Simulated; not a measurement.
# NaYS₂: conductivity and thermopower by direction

NaYS₂ (space group R3̄m, No. 166), a = 3.960 Å and c = 19.867 Å. The plot compares the c axis with directions perpendicular to it, at 300 K. The bands were computed in the unnamed code with LDA on 12 × 12 × 12 k-points. The Boltzmann equation is solved for rigid bands with a constant relaxation time τ. The cell is the measured one.

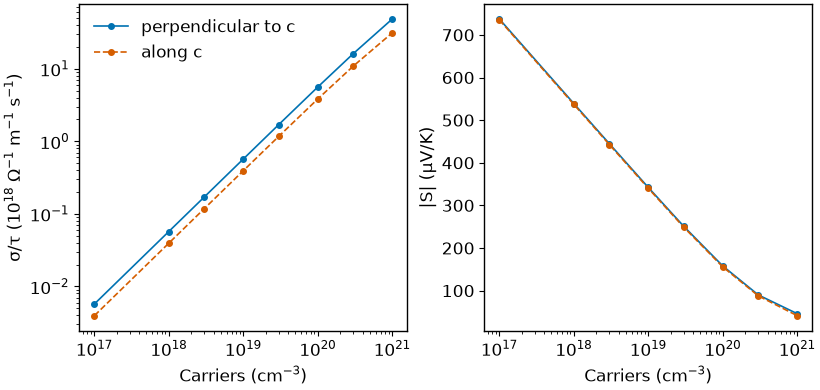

At 10²⁰ electrons per cm³ σ/τ is 1.5 times as large perpendicular to c as along it, while |S| differs by 2 µV/K (158 perpendicular to c, 156 along it). The ratio is that of σ/τ; a relaxation time that depends on direction would change it.

Measured cost of this study's runs, whether or not they are used above (unnamed code, LDA, NaYS2, 4 atoms, cutoff 1197.3 eV), all on 4 threads of Arm Neoverse V2, shared host:

| run | k-mesh | dense mesh | wall time |
| --- | --- | --- | --- |
| SCF | 6×6×6 | – | 5.2 s |
| relaxation of atoms | 9×9×9 | – | 27 s |
| SCF, dense-mesh levels and bands, from a saved state | 9×9×9 | 12×12×12 | 21 s |
| SCF and states at listed k-points, from a saved state | 9×9×9 | – | 14 s |
